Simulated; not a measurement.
# Starting-point dependence of the GW gap of Bi2Te3 (Tellurobismuthite), part 2 of 2

How much of the starting functional survives in the G0W0 gap of Bi2Te3 (Tellurobismuthite)?

G0W0 on several functionals, plane waves, PAW. Known limits of the many-body steps: not at the basis limit; model gap, bands may invert with spin-orbit coupling; mesh may overstate the screening; no spin-orbit coupling.

So far. Step 2 (G0W0 on PBE): The gap on the mesh goes from 0.30 eV to 0.52 eV, a correction of +0.22 eV. Between the two edge states, bare exchange in place of the xc potential would open the gap by 3.07 eV, and correlation takes back 2.84 eV.

In doubt: masses and optical values from hybrid runs of this build are listed as unsure (step 4), which bears on the screening that GW takes from such a start.

## 3. G0W0 on r2SCAN

The same correction from a different start measures what one shot leaves open.

This step: G0W0 on r2SCAN, plane waves, PAW.

Contents of input.yaml:

```yaml
crystal:
  lattice:
    - [2.193, 1.2661291403, 10.1656666667]
    - [-2.193, 1.2661291403, 10.1656666667]
    - [0.0, -2.5322582807, 10.1656666667]
  atoms:
    - { symbol: Bi, position: [0.4, 0.4, 0.4] }
    - { symbol: Bi, position: [0.6, 0.6, 0.6] }
    - { symbol: Te, position: [0.0, 0.0, 0.0] }
    - { symbol: Te, position: [0.2095, 0.2095, 0.2095] }
    - { symbol: Te, position: [0.7905, 0.7905, 0.7905] }
kpoints:
  mp_grid: { grid: [4, 4, 4] }
hamiltonian:
  xc: r2scan
scf:
  occupations: { method: fixed }
gw:
  n_empty_bands: 1087
  ecut_chi: 200.0
  qp_bands: [v2, c2]
  qp_kpoints: band_edges
  screening: { model: contour_deformation }
```

The run is started by

```console
$ dft run input.yaml --threads 3 --pin off --max-ram 92160MiB --backend cuda --events-out ev --progress --plain --runs-dir out --devices 1 --max-vram 13GiB  # rebuilt from the run's record
```

Numbers of over 12 decimals in the logs are rounded to 6 here.

The log of the run:

```text
GPUs: using 1 of 1 available (devices: 1).
[...]
GPU FFT provider: cuFFT
GPU libraries: cuBLAS 13.8.2, cuFFT 12.4.0, cuSOLVER 12.3.4
Crystal: 5 atoms, lattice volume = 169.357 Å³
Basis set: ecut = 500 eV, 4261 PW (Γ), exchange–correlation on 320×320×320 points (64 copies of the dense FFT grid, shifted against one another)
Bands: 47, of which v1, the nominal top of the filled ones, is band 39 counted from 1 (38 counted from 0)
Symmetry: 12 space group operations
[...]
k-points: 13 of 64
[...]
GPU buffer pool allocated for 512000 grid points (all kernels)
[...]
SCF iter   1: F=—  HF=-45807.835129 eV  |F-HF|=—  |Δ(HF+E_count)|=         —  Δρ=3.22e-3  dr2=2.16e-2  dr2_τ=4.98e-3  ethr=1.77e-3  ⟨swp⟩=5.0  Hψ=2142  notcnv=0  defer=72
[...]
SCF iter   7: F=-45807.852823 eV  HF=-45807.852823 eV  |F-HF|=4.17e-9  |Δ(HF+E_count)|=   2.97e-7  Δρ=5.25e-6  dr2=4.02e-8  dr2_τ=8.35e-10  ethr=1.28e-10  ⟨swp⟩=10.4  Hψ=2911  notcnv=0
SCF 1 converged in 7 iterations: F = -45807.852823 eV  dr2 = 4.02e-8
[...]
NSCF: frozen V_eff on 13 k-points
[...]
G₀W₀ screening: q 1/13
[... further progress lines ...]
[...]
SCF converged after 7 iterations
Free energy (F): -45807.852823 eV
[...]
Internal energy: -45807.852823 eV  (E = F + TS)
E sigma→0 (E₀):  -45807.852823 eV
Fermi energy:    9.224438 eV
[...]
--- Band table (eV; the first three rows and the last of 13) ---
  k-point 0: bands = [... 35 lower, 7.3444, 8.2175, 8.2175, 9.2244, 9.7473, 9.9144, 9.9144, 11.3625, ... 4 higher]
  k-point 1: bands = [... 35 lower, 7.1370, 8.0925, 8.2605, 8.5563, 10.4001, 10.7599, 10.7865, 11.8703, ... 4 higher]
  k-point 2: bands = [... 35 lower, 6.1104, 6.6876, 8.1640, 8.6636, 9.9819, 10.3511, 12.1486, 12.2245, ... 4 higher]
  k-point 12: bands = [... 35 lower, 7.6763, 7.9186, 7.9186, 8.8268, 10.2149, 10.4035, 10.4035, 10.9517, ... 4 higher]
[...]
bands read: the sum over 1126 bands ends inside a degenerate multiplet in 1 slot, whose members it reads at an even weight; the widest, k=0: bands 1126 to 1127 (counted from 1) at 1/2 each
[...]
0    38      8.2175   -15.3899     0.9695   -14.0995  0.7452     7.8937     7.8967  root
     0    39      9.2244   -14.8237    -0.0148   -14.4711  0.7582     8.8544     8.8571  root
     0    40      9.7473    -9.8455    -3.1911   -12.7586  0.7745     9.4704     9.4694  root
     0    41      9.9144   -10.0064    -3.0845   -12.9421  0.7649     9.7659     9.7656  root
     2    38      8.1640   -15.3579     0.9669   -14.0693  0.7454     7.8395     7.8423  root
     2    39      8.6636   -14.8751     0.3102   -14.2046  0.7558     8.3002     8.3033  root
     2    40      9.9819    -9.7425    -3.1888   -12.6942  0.7732     9.7456     9.7447  root
     2    41     10.3511    -9.9632    -3.1570   -12.9658  0.7636    10.1971    10.1967  root
[...]
12    38      7.9186   -15.3529     1.1806   -13.8689  0.7375     7.6112     7.6152  root
    12    39      8.8268   -14.8650     0.2284   -14.2763  0.7552     8.4624     8.4666  root
    12    40     10.2149    -9.9540    -3.3486   -13.0650  0.7594     9.9785     9.9773  root
    12    41     10.4035   -10.1964    -3.3050   -13.3539  0.7534    10.2565    10.2559  root
```

It took 2.6 min on 1 × NVIDIA H100 80GB HBM3 (shared by 6 runs) with 3 threads of AMD EPYC 7R13 (Zen 3), shared host; peak memory 6.1 GiB; 4.5 min of CPU time.

Numbers from this step:

| Property | Result |
| --- | --- |
| bands summed | 1126 |
| RPA ε∞ on this mesh (eigenvalues) | 30.37, 39.38, 39.38 |
| plane waves in the screening matrix | 1073 |
| q-points in the mesh | 64 |
| G0W0 gap on the mesh | 0.6123 eV |
| k of the valence top | 0, 0, 0 |
| k of the conduction bottom | 0, 0, 0 |
| starting gap on the mesh | 0.5229 eV |
| Z at the valence top | 0.7582 |
| Z at the conduction bottom | 0.7745 |
| least direct G0W0 gap on the computed points | 0.6123 eV |

Against the run with 4×4×4 mesh, 1087 empty bands, screening to 200 eV on PBE, the gap moves by +0.09 eV, while the start moved by +0.23 eV.

## 4. G0W0 on HSE06

This step: G0W0 on HSE06, plane waves, PAW.

Changes to input.yaml since step 3:

```diff
@@ -14,3 +14,3 @@
 hamiltonian:
-  xc: r2scan
+  xc: hse06
 scf:
```

The log of the run:

```text
GPUs: using 1 of 1 available (devices: 1).
[...]
davidson cushion auto → on  (no smearing: the cushion is to keep the highest requested band from converging to the state above it; pin scf.eigensolver.cushion to override)
[...]
GPU FFT provider: cuFFT
GPU libraries: cuBLAS 13.8.2, cuFFT 12.4.0, cuSOLVER 12.3.4
Crystal: 5 atoms, lattice volume = 169.357 Å³
Basis set: ecut = 420 eV, 3345 PW (Γ)
[...]
2    40      9.9884    -9.5735    -3.2037   -12.5159  0.7858     9.7279     9.7271  root
     2    41     10.4451    -9.7665    -3.1759   -12.6979  0.7769    10.2014    10.2006  root
[...]
12    38      7.7182   -15.3130     1.1064   -14.0231  0.7527     7.5339     7.5347  root
    12    39      8.6462   -14.8217     0.1922   -14.3728  0.7689     8.3881     8.3894  root
    12    40     10.2365    -9.7995    -3.3661   -12.8960  0.7731     9.9684     9.9670  root
    12    41     10.5176   -10.0140    -3.3219   -13.0858  0.7676    10.2688    10.2675  root
[key lines of the parts left out:]
Free energy (F): -45754.817588 eV
Fermi energy:    9.072584 eV
```

The job ended after 5.3 min (1 × NVIDIA H100 80GB HBM3 (shared by 6 runs) with 3 threads; peak memory 5.2 GiB; 7.2 min of CPU time).

This step gave:

```
bands summed                                 : 1126
RPA ε∞ on this mesh (eigenvalues)            : 25.73, 29.81, 29.81
plane waves in the screening matrix          : 1073
G0W0 gap on the mesh                         : 0.6575 eV
k of the valence top                         : 0, 0, 0
k of the conduction bottom                   : 0, 0, 0
starting gap on the mesh                     : 0.6414 eV
least direct G0W0 gap on the computed points : 0.6575 eV
```

Against the run with 4×4×4 mesh, 1087 empty bands, screening to 200 eV on r2SCAN, the gap moves by +0.05 eV, while the start moved by +0.12 eV.

## 5. The starts together

All on the 4×4×4 mesh with 1087 empty bands and screening to 200 eV. Times are wall times on 1 × NVIDIA H100 80GB HBM3 (shared by 6 runs) with 3 threads of AMD EPYC 7R13 (Zen 3), shared host, good to a factor of about two.

```
 start  starting gap (eV)  shift (eV)  G0W0 gap (eV)  RPA ε∞ (harmonic mean)  Z (valence, conduction)     time
   PBE               0.30       +0.22           0.52                   49.51               0.75, 0.77  2.2 min
r2SCAN               0.52       +0.09           0.61                   35.84               0.76, 0.77  2.6 min
 HSE06               0.64       +0.02           0.66                   28.32               0.77, 0.79  5.3 min
```

How the two edges are built up, in eV (the quasiparticle level is the starting level plus Σx plus Σc less Vxc):

```
   run               edge  start      Σx     Σc     Vxc     Z    QP
   PBE        valence top   9.31  -14.61  -0.19  -14.34  0.75  8.86
   PBE  conduction bottom   9.61  -10.04  -3.03  -12.84  0.77  9.38
r2SCAN        valence top   9.22  -14.82  -0.01  -14.47  0.76  8.86
r2SCAN  conduction bottom   9.75   -9.85  -3.19  -12.76  0.77  9.47
 HSE06        valence top   9.07  -14.79  -0.04  -14.54  0.77  8.79
 HSE06  conduction bottom   9.71   -9.69  -3.22  -12.64  0.79  9.45
```

For a hybrid start, Vxc holds its share of exact exchange.

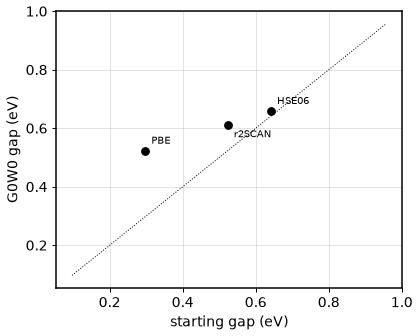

G0W0 gap against starting gap; on the dotted line the correction would vanish.

## 6. What came out

| Quantity | Value |
| --- | --- |
| G0W0@PBE | 0.52 eV (start 0.30 eV) |
| G0W0@r2SCAN | 0.61 eV (start 0.52 eV) |
| G0W0@HSE06 | 0.66 eV (start 0.64 eV) |
| known limits | not at the basis limit; model gap, bands may invert with spin-orbit coupling; mesh may overstate the screening; no spin-orbit coupling |

In words: The starting gaps span 0.34 eV and the G0W0 gaps 0.14 eV. Between PBE and HSE06, 0.14 eV of the 0.34 eV survives, 39 %. The smallest correction, +0.02 eV, is on HSE06, the start nearest to reproducing itself, though another is as near within the errors. Bands and cutoff are finite, so the gap is not at the basis limit. The miss can reach some tenths of an eV and take either sign; the mesh is an error of its own. Where an edge is built on 6p states of lead, bismuth or thallium, scalar-relativistic gaps usually stand too wide, by a few tenths to over one eV. With atoms this heavy and so narrow a gap, spin-orbit coupling can invert the bands. These scalar-relativistic gaps are then model values, not to be set against experiment, and a spin-orbit change taken from DFT can't simply be added. The RPA ε∞ on this mesh reaches over 25; with a narrow direct gap a coarse mesh can overstate it, and the correction is then too small.

[Paths, hosts, dates, memory and timing lines, banners, echoed tables and standing remarks are left out of the program output.]

[Logs are printed without paths, hosts, clocks, repeated set-up lines and the standing remarks that a program may print on its own settings, such as how far it seeks lower states.]

[Runs of the session that timed out or met a known fault of the program may be left out.]

[Cells called generated may have been cut or substituted from an entry of the Crystallography Open Database or the Materials Project.]

[Hosts, paths, dates, database ids (printed as entryN), source tags and the programs' standing remarks are cut or masked in the printed files.]
